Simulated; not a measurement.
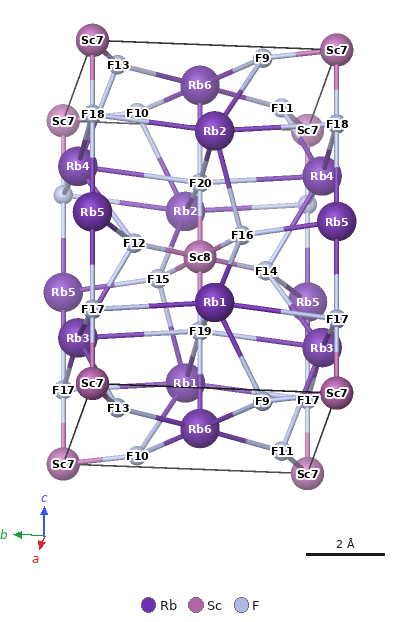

Fig. 1: The structure (ball-and-stick view of the cell of the calculation, seen at an oblique angle; atoms are numbered from 1 in the order of the input).

Run report: Rb$_{3}$ScF$_{6}$, single-point calculation

- system: Rb$_{3}$ScF$_{6}$ (20 atoms in the cell)
- method: DFT PBEsol, scalar-relativistic, plane waves, PAW, no spin polarisation

The structure derives from a Materials Project entry. Figures and captions count atoms from 1; the log counts them from 0 in places.

### Log
```
Engine: dft, aarch64-unknown-linux-gnu
Pseudopotentials: kind: paw
Pseudopotential: Rb, paw, valence charge 9, recommended cutoff 420 eV (normal), Rb.paw
Pseudopotential: Sc, paw, valence charge 11, recommended cutoff 420 eV (normal), Sc.paw
Pseudopotential: F, paw, valence charge 7, recommended cutoff 420 eV (normal), F.paw
Functional definition: PBEsol
  exchange = pbesol_x
  correlation = pbesol_c
Crystal: 20 atoms, lattice volume = 383.835 Å³
Basis set: ecut = 420 eV, 7515 PW (Γ), exchange–correlation on 90×90×128 points (8 copies of the dense FFT grid, shifted against one another)
Bands: 100, of which v1, the nominal top of the filled ones, is band 80 counted from 1 (79 counted from 0)
Symmetry: 2 space group operations
Space group: Pm (ITA 6), of the structure as read, at distance tolerance 7.3e-5 Å
k-points: 30 of 64 (time reversal used)
Non-local potential: Rb, projectors of the file, l = 0: 3, l = 1: 2, l = 2: 2
Non-local potential: Sc, projectors of the file, l = 0: 3, l = 1: 2, l = 2: 3, l = 3: 1
Non-local potential: F, projectors of the file, l = 0: 2, l = 1: 2, l = 2: 1
PAW form: soft (Blöchl's): semilocal exchange-correlation on the pseudo side does not see the compensation charge
PAW frozen core: Rb, regenerated for the run's functional, and the local potential with it (the file was generated under x = pbe(κ = 0.804, μ = 0.2195149727645171), c = pbe(β = 0.06672455060314922))
PAW frozen core: Sc, regenerated for the run's functional, and the local potential with it (the file was generated under x = pbe(κ = 0.804, μ = 0.2195149727645171), c = pbe(β = 0.06672455060314922))
PAW frozen core: F, regenerated for the run's functional, and the local potential with it (the file was generated under x = pbe(κ = 0.804, μ = 0.2195149727645171), c = pbe(β = 0.06672455060314922))
PAW one-centre angular grid: Rb, 110 points (default); XC on 64 Gauss nodes
PAW one-centre angular grid: Sc, 590 points (default); XC on 64 Gauss nodes
PAW one-centre angular grid: F, 110 points (default); XC on 64 Gauss nodes
Initial density: superposition of atomic densities (neutral atoms: chi_scale 0, normalization atom), corrected by the library's trained network
Initial wavefunctions: pseudopotential atomic-orbital guess
Functional: x = pbesol(κ = 0.804, μ = 0.12345679012345678), c = pbesol(β = 0.046)
SCF iter   1: F=—  HF=-33162.209044 eV  |F-HF|=—  |Δ(HF+E_count)|=         —  Δρ=1.11e-2  dr2=3.04e-1  ethr=1.77e-3  ⟨swp⟩=6.2  Hψ=12824  notcnv=0  defer=42
preconditioner: auto → Resta (q_TF=auto, 2.358 Å⁻¹)  ε∞=2.9  [insulator: Δε(μ)=6.084 eV  Ē_g=17.039 eV  σ=0.050 eV  W_gap=1.00  n_scr=90 (ndim 8)  ℏωp=23.7 eV  f_vac=0.140  D(μ)=0.00/eV (n_scr^D=0)  ε∞_Penn≈2.9]
SCF iter   2: F=—  HF=-33162.133174 eV  |F-HF|=—  |Δ(HF+E_count)|=   7.59e-2  Δρ=3.20e-3  dr2=2.11e-2  ethr=1.90e-4  ⟨swp⟩=2.0  Hψ=5652  notcnv=0  defer=378
SCF iter   3: F=—  HF=-33162.128180 eV  |F-HF|=—  |Δ(HF+E_count)|=   4.99e-3  Δρ=7.25e-4  dr2=1.48e-3  ethr=1.32e-5  ⟨swp⟩=2.0  Hψ=4792  notcnv=0  defer=168
automatic band count: iteration 3 solves 93 bands in place of 100: the levels show a gap, and the empty bands left out lie too high to hold charge; the band table lists the bands solved (type scf.n_extra_bands for more)
SCF iter   4: F=—  HF=-33162.128612 eV  |F-HF|=—  |Δ(HF+E_count)|=   4.32e-4  Δρ=1.76e-4  dr2=8.99e-5  ethr=9.27e-7  ⟨swp⟩=2.0  Hψ=4422  notcnv=0  defer=168
SCF iter   5: F=—  HF=-33162.128317 eV  |F-HF|=—  |Δ(HF+E_count)|=   2.95e-4  Δρ=8.82e-5  dr2=1.90e-5  ethr=5.62e-8  ⟨swp⟩=2.0  Hψ=4902  notcnv=0  defer=168
SCF iter   6: F=—  HF=-33162.128316 eV  |F-HF|=—  |Δ(HF+E_count)|=   6.68e-7  Δρ=2.17e-5  dr2=1.34e-6  ethr=1.19e-8  ⟨swp⟩=2.0  Hψ=4602  notcnv=0  defer=168
SCF iter   7: F=-33162.128319 eV  HF=-33162.128319 eV  |F-HF|=2.30e-7  |Δ(HF+E_count)|=   3.01e-6  Δρ=4.75e-6  dr2=9.42e-8  ethr=6.25e-11  ⟨swp⟩=10.0  Hψ=13877  notcnv=0
SCF 1 converged in 7 iterations: F = -33162.128319 eV  dr2 = 9.42e-8
  greatest PAW one-centre occupation: 0.998 electrons in one spin orbital (limit 2), on the Sc atom at site 6 (counted from 0), in its partial waves of l = 0
SCF converged after 7 iterations
Free energy (F): -33162.128319 eV
Harris-Foulkes:  -33162.128319 eV  (|F-HF|=2.30e-7)
Internal energy: -33162.128319 eV  (E = F + TS)
E sigma→0 (E₀):  -33162.128319 eV
Fermi energy:    4.675568 eV
--- Per-component energies (eV) ---
  E_band       = -1267.963194
  E_kinetic    = 4163.245122
  E_local      = -13658.689644  (includes V_loc(G=0)·N_el)
  E_nonlocal   = 2089.677177
  E_hartree    = 4842.803423
  E_xc         = -1935.941044
  E_vxc        = -2304.669567  (∫ρ·V_xc dr)
  E_paw        = -19598.775720  (= ΣΔE_a)
  E_vpaw       = -1243.158922  (= ΣTr[D̂ρ^β])
  E_aug_tail   = 0.024520  (compensation charges beyond the density's cutoff)
  E_ewald      = -9065.981540
  E_core_change = 1.509386  (= ΣΔE_core)
  E_smearing   = -0.000000  (= −TS)
  E_closure    = -0.000000  (closes the sum)
  Σ components = -33162.128319   (vs F -33162.128319, Δ=0.00e0)
--- Forces (eV/Å), atoms counted from 1 ---
  atom   1  Rb     0.00494596    -0.00246786    -0.02029614
  atom   2  Rb     0.00494596    -0.00246786     0.02029614
  atom   3  Rb     0.00003552    -0.00834827     0.00979865
  atom   4  Rb     0.00003552    -0.00834827    -0.00979865
  atom   5  Rb    -0.00001043    -0.00023676     0.00000000
  atom   6  Rb     0.01401570    -0.03390165     0.00000000
  atom   7  Sc     1.13441459    -0.53739365     0.00000000
  atom   8  Sc     0.00034730    -0.00127182     0.00000000
  atom   9  F      0.13410853     0.00898301     0.00000000
  atom  10  F     -0.01201970     0.00266892     0.00000000
  atom  11  F     -1.55893997     0.68243512     0.00000000
  atom  12  F      0.07532711    -0.09854796     0.00000000
  atom  13  F      0.20570463    -0.03445212     0.00000000
  atom  14  F     -0.07350744     0.10352402     0.00000000
  atom  15  F     -0.12164293    -0.06701241     0.00000000
  atom  16  F      0.12130935     0.06711879     0.00000000
  atom  17  F      0.03184809    -0.02907630     0.01483371
  atom  18  F      0.03184809    -0.02907630    -0.01483371
  atom  19  F      0.00359954    -0.00605182     0.11072568
  atom  20  F      0.00359954    -0.00605182    -0.11072568
  max |Σ_I F_I| component: 3.50e-5 eV/Å
--- Stress (GPa, compression-positive) ---
        0.793044      -0.479696       0.000000
       -0.479696      -0.090063       0.000000
        0.000000       0.000000      -0.678543
  P = ⅓ Tr σ = 0.0081 GPa (0.081 kbar)
--- Band table (eV; the first three rows and the last of 30) ---
  k-point 0: bands = ["-43.9116", "-43.6069", "-22.9195", "-22.9171", "-22.9140", "-22.8817", "-22.6345", "-22.6258", "-21.4041", "-21.3845", "-21.3101", "-21.2914", "-20.8273", "-20.7317", "-17.8847", "-17.8094", "-17.6787", "-17.6584", "-17.6355", "-17.5612", "-17.3522", "-17.2548", "-17.2406", "-17.2187", "-17.1613", "-17.1339", "-5.6891", "-5.6503", "-5.6462", "-5.6448", "-5.5563", "-5.5142", "-5.4891", "-5.4632", "-5.4588", "-5.4535", "-5.3926", "-5.3826", "-5.0443", "-4.9889", "-4.9661", "-4.9168", "-4.9019", "-4.8902", "-0.4703", "-0.3385", "-0.3024", "-0.2370", "-0.1896", "-0.1593", "-0.1118", "-0.0627", "0.0201", "0.1103", "0.1176", "0.2294", "0.3880", "0.5396", "0.5459", "0.6059", "0.6301", "0.6497", "0.8544", "1.0406", "1.0502", "1.0552", "1.0839", "1.1218", "1.1298", "1.1869", "1.1948", "1.2497", "1.2601", "1.2701", "1.2742", "1.3141", "1.3241", "1.3870", "1.4012", "1.4231", "7.8062", "8.6411", "8.6472", "8.7052", "8.9144", "9.0136", "9.0408", "9.4488", "9.9812", "10.1446", "10.4693", "10.5184", "10.5394"]
  k-point 1: bands = ["-43.9116", "-43.6069", "-22.9195", "-22.9171", "-22.9141", "-22.8817", "-22.6345", "-22.6260", "-21.4012", "-21.3873", "-21.3074", "-21.2942", "-20.8264", "-20.7309", "-17.8822", "-17.8182", "-17.6831", "-17.6582", "-17.6447", "-17.5658", "-17.3402", "-17.2548", "-17.2405", "-17.2068", "-17.1613", "-17.1339", "-5.6897", "-5.6591", "-5.6456", "-5.6401", "-5.5438", "-5.5065", "-5.4892", "-5.4816", "-5.4550", "-5.4391", "-5.3993", "-5.3953", "-5.0437", "-4.9892", "-4.9660", "-4.9346", "-4.9041", "-4.8933", "-0.4623", "-0.2806", "-0.2729", "-0.1672", "-0.1596", "-0.1371", "-0.0648", "-0.0304", "-0.0087", "0.1138", "0.1199", "0.2263", "0.3910", "0.5428", "0.5484", "0.5561", "0.5967", "0.6441", "0.8897", "1.0180", "1.0349", "1.0443", "1.0445", "1.0485", "1.1222", "1.1491", "1.2188", "1.2284", "1.2615", "1.2739", "1.2805", "1.3065", "1.3214", "1.3675", "1.3936", "1.4031", "7.9918", "8.6568", "8.6611", "8.7059", "8.9123", "8.9987", "9.0400", "9.0963", "10.1871", "10.1950", "10.4609", "10.5183", "10.5652"]
  k-point 2: bands = ["-43.9116", "-43.6069", "-22.9195", "-22.9171", "-22.9143", "-22.8817", "-22.6345", "-22.6263", "-21.3944", "-21.3939", "-21.3009", "-21.3008", "-20.8255", "-20.7300", "-17.8788", "-17.8281", "-17.6861", "-17.6589", "-17.6535", "-17.5696", "-17.3288", "-17.2548", "-17.2405", "-17.1955", "-17.1613", "-17.1339", "-5.6846", "-5.6733", "-5.6442", "-5.6367", "-5.5171", "-5.5121", "-5.4914", "-5.4889", "-5.4445", "-5.4411", "-5.4087", "-5.4058", "-5.0409", "-4.9896", "-4.9658", "-4.9539", "-4.9063", "-4.8965", "-0.4555", "-0.2631", "-0.2349", "-0.1915", "-0.1325", "-0.0579", "-0.0426", "0.0421", "0.1138", "0.1257", "0.1713", "0.2228", "0.3342", "0.4079", "0.5505", "0.5574", "0.5832", "0.6375", "0.9229", "0.9236", "0.9721", "1.0368", "1.0380", "1.0403", "1.0413", "1.1168", "1.2590", "1.2698", "1.2747", "1.2772", "1.2857", "1.2988", "1.3202", "1.3358", "1.3707", "1.3859", "8.4720", "8.4743", "8.6728", "8.6762", "8.7065", "8.9094", "9.0211", "9.0431", "10.3022", "10.3208", "10.4203", "10.5576", "10.5823"]
  k-point 29: bands = ["-43.9116", "-43.6069", "-22.9216", "-22.9191", "-22.9138", "-22.8840", "-22.6370", "-22.6255", "-21.3888", "-21.3876", "-21.2969", "-21.2963", "-20.8284", "-20.7323", "-17.8757", "-17.8380", "-17.6765", "-17.6544", "-17.6112", "-17.5448", "-17.3336", "-17.2813", "-17.2667", "-17.2002", "-17.1780", "-17.1605", "-5.6361", "-5.6209", "-5.5920", "-5.5830", "-5.5196", "-5.5019", "-5.4314", "-5.4264", "-5.4220", "-5.4162", "-5.4050", "-5.4013", "-5.0118", "-5.0097", "-4.9903", "-4.9261", "-4.9257", "-4.9186", "-0.4424", "-0.2526", "-0.2388", "-0.1850", "-0.1704", "-0.0372", "-0.0249", "0.0418", "0.0693", "0.0913", "0.1758", "0.2735", "0.2872", "0.3495", "0.3967", "0.4015", "0.4700", "0.4972", "0.8606", "0.8677", "0.8947", "0.9362", "0.9533", "0.9641", "0.9940", "1.0825", "1.1311", "1.1771", "1.1856", "1.2619", "1.3138", "1.3241", "1.3520", "1.4055", "1.4291", "1.4741", "8.6935", "8.6965", "8.7688", "8.9346", "9.0342", "9.1127", "10.0571", "10.0696", "10.0893", "10.1049", "10.2071", "10.2683", "10.5851"]
--- Bader charges: 20 sites ---
  site symbol  charge [e]  shift [e]
     0     Rb      0.9000     0.0000
     1     Rb      0.9000     0.0000
     2     Rb      0.9011     0.0000
     3     Rb      0.9011     0.0000
     4     Rb      0.8848     0.0000
     5     Rb      0.8855     0.0000
     6     Sc      2.1417     0.0023
     7     Sc      2.1487     0.0017
     8      F     -0.8066     0.0003
     9      F     -0.8068     0.0003
    10      F     -0.7789     0.0009
    11      F     -0.8035     0.0003
    12      F     -0.8113     0.0003
    13      F     -0.8037     0.0003
    14      F     -0.8034     0.0003
    15      F     -0.8034     0.0003
    16      F     -0.8126     0.0002
    17      F     -0.8126     0.0002
    18      F     -0.8100     0.0003
    19      F     -0.8100     0.0003
  estimated error of the sums over rays = 3.6e-4 e
```

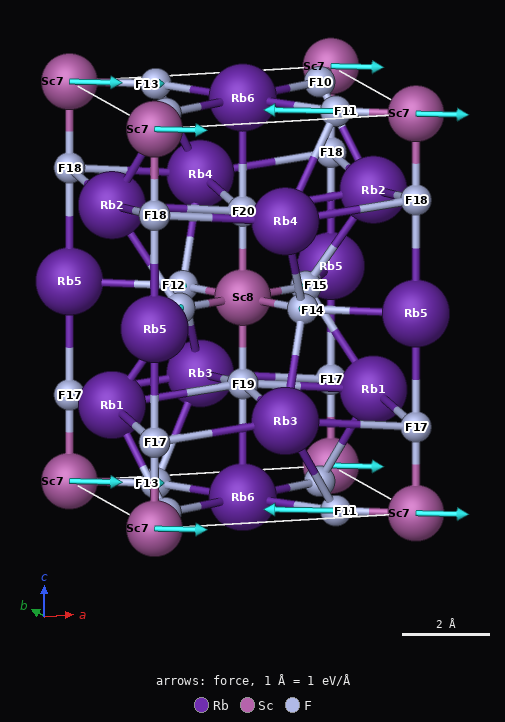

Fig. 2: Forces on the atoms as teal arrows (ball-and-stick view of the cell of the calculation, seen slightly off an axis; atoms are numbered from 1 in the order of the input); the smallest are left out. The largest act on F11 (1.70 eV/Å); Sc7 (1.26 eV/Å). The geometry is not a stationary point of this energy.

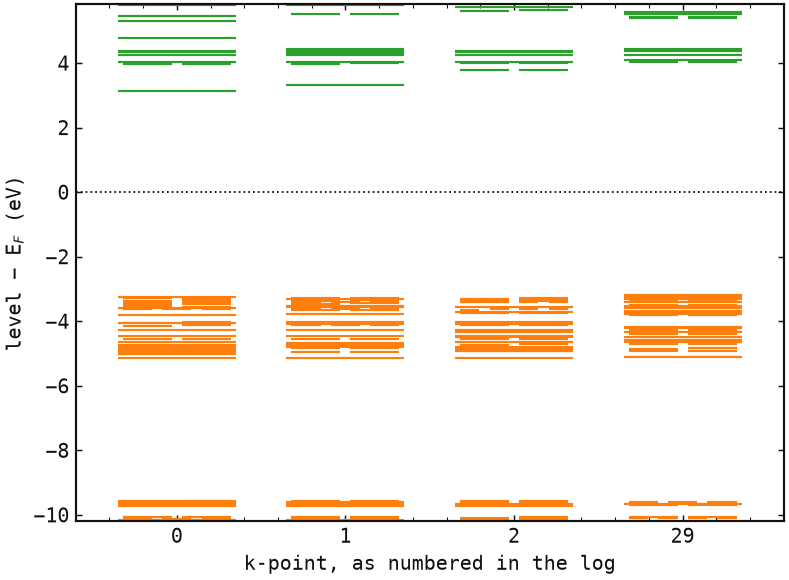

Fig. 3: Kohn–Sham levels near the Fermi level (dotted) at the few k-points that the log prints; levels within 0.02 eV of each other stand side by side. Among these points the highest filled and lowest empty levels are 6.33 eV apart; the gap on the full mesh, 6.26 eV, has an edge at a point that isn't printed.

This output came from the following input.

### Input
```yaml
crystal:
  lattice:
    - [6.38075639, 0.0, 0.0]
    - [0.0, 6.38075639, 0.0]
    - [0.0, 0.0, 9.42758586]
  atoms:
    - { symbol: Rb, position: [0.0, 0.5, 0.25] }
    - { symbol: Rb, position: [0.0, 0.5, 0.75] }
    - { symbol: Rb, position: [0.5, 0.0, 0.25] }
    - { symbol: Rb, position: [0.5, 0.0, 0.75] }
    - { symbol: Rb, position: [0.0, 0.0, 0.5] }
    - { symbol: Rb, position: [0.5, 0.5, 0.0] }
    - { symbol: Sc, position: [0.0, 0.0, 0.0] }
    - { symbol: Sc, position: [0.5, 0.5, 0.5] }
    - { symbol: F, position: [0.13663035, 0.28595608, 0.0] }
    - { symbol: F, position: [0.86336965, 0.71404392, 0.0] }
    - { symbol: F, position: [0.7375521047, 0.13663035, 0.0] }
    - { symbol: F, position: [0.36336965, 0.78595608, 0.5] }
    - { symbol: F, position: [0.28595608, 0.86336965, 0.0] }
    - { symbol: F, position: [0.63663035, 0.21404392, 0.5] }
    - { symbol: F, position: [0.78595608, 0.63663035, 0.5] }
    - { symbol: F, position: [0.21404392, 0.36336965, 0.5] }
    - { symbol: F, position: [0.0, 0.0, 0.2158517] }
    - { symbol: F, position: [0.0, 0.0, 0.7841483] }
    - { symbol: F, position: [0.5, 0.5, 0.2841483] }
    - { symbol: F, position: [0.5, 0.5, 0.7158517] }
basis:
  ecutwfc: 420
  fft_grid_basis: typed
kpoints:
  mp_grid: { grid: [4, 4, 4] }
hamiltonian:
  xc: pbesol
  pseudopotentials: { kind: paw }
scf:
  occupations: { method: gaussian, width: 0.05 }
output:
  forces: true
  stress: true
  eigenvalues: true
  bader: true
  write_density: true
  volumetric_format: npy
```

Launched with:
```bash
dft run input.yaml --threads 4 --pin off --max-ram 8192MiB --backend cpu --events-out ev --progress --plain --runs-dir out
```

### Results in brief

```tsv
quantity	value
outcome	converged
space group (tolerance 0.01 Å)	Pm (6)
electrons treated	160
free energy	−33162.1283 eV
Fermi energy	4.676 eV
gap on the k-point mesh	6.26 eV
pressure	0.01 GPa
largest force (length of the vector)	1.702 eV/Å
hardware	4 threads of Arm Neoverse N1, 98 GiB of memory available, shared host
wall time	89 s (CPU time 5.9 min)
peak memory	1.4 GiB
```
